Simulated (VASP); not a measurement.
# How the atoms sit in Si₃N₄

Si₃N₄ (space group P6₃/m, No. 176), with a = 7.604 Å and c = 2.905 Å. This is the relaxed structure, by r²SCAN in VASP.

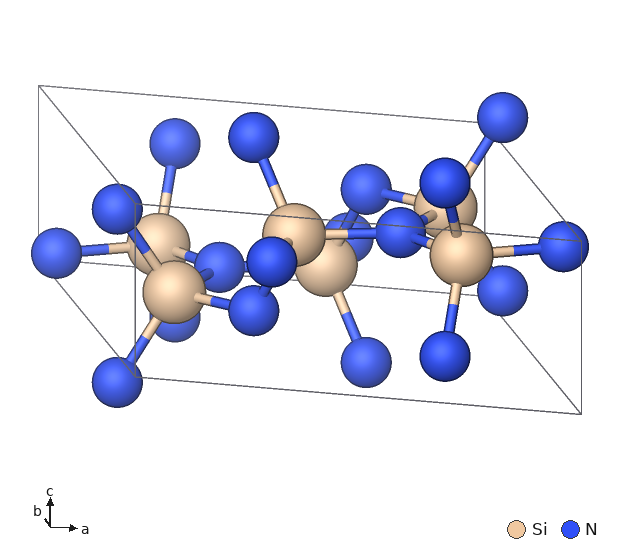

Thin lines mark the conventional cell. Atoms beyond the cell are drawn where they complete the neighbours of those inside.

Around each Si lie four N, at the corners of a tetrahedron, 1.73–1.74 Å away. The SiN₄ tetrahedra share corners with one another. Each N is bound to three Si. Taken together, the bonds run through the whole crystal in three dimensions.

With 2 formula units in a cell of 145.5 Å³ the density is 3.20 g/cm³.

Run time: 14 min on 16 MPI ranks of AMD EPYC 7R43 (Zen 3), shared host (VASP, cell relaxation, r2SCAN, Si3N4, 14 atoms, k-mesh 4×4×8, cutoff 520 eV).
